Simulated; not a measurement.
# RbCl: Seebeck coefficient, conductivity and power factor with holes

RbCl in the cubic space group Fm3̄m, with a = 6.548 Å, at 600 K. The bands were computed in Quantum ESPRESSO with PBE on 14 × 14 × 14 k-points. The Boltzmann equation is solved for rigid bands with a constant relaxation time τ.

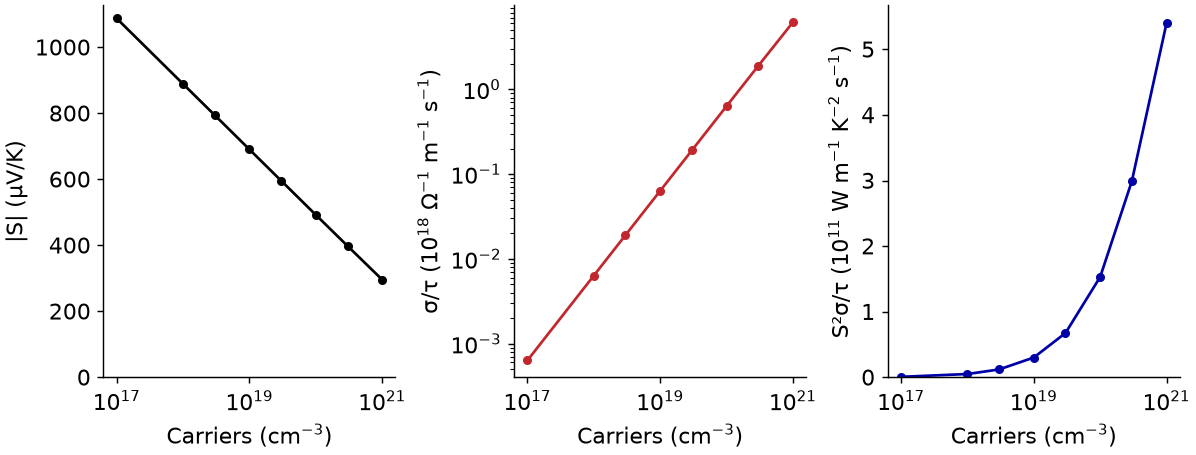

More holes conduct better but lower |S|; S²σ weighs the two. Here S²σ/τ still rises at 10²¹ cm⁻³, the heaviest doping shown, where |S| is 296 µV/K. To turn this into a power factor one needs τ, which these bands don't give: with τ = 10 fs it would be 54 µW cm⁻¹ K⁻². A crystal with so wide a gap can hardly be doped like this; the curves show what its bands alone would give.

Measured cost of this study's runs, whether or not they are used above (Quantum ESPRESSO's pw.x, PBE, RbCl, 2 atoms, cutoff 58 Ry), all on 4 MPI ranks of Intel Xeon 6975P-C (Granite Rapids), shared host:

| run | k-mesh | dense mesh | wall time |
| --- | --- | --- | --- |
| SCF | 6×6×6 | – | 4.3 s |
| states at fixed density | 14×14×14 | 14×14×14 | 17 s |
| bands at fixed density | – | – | 18 s |

Each time is that of one step. Some steps read the files of earlier runs, which need not all be listed here.

[This study's Quantum ESPRESSO runs used version 7.5.]
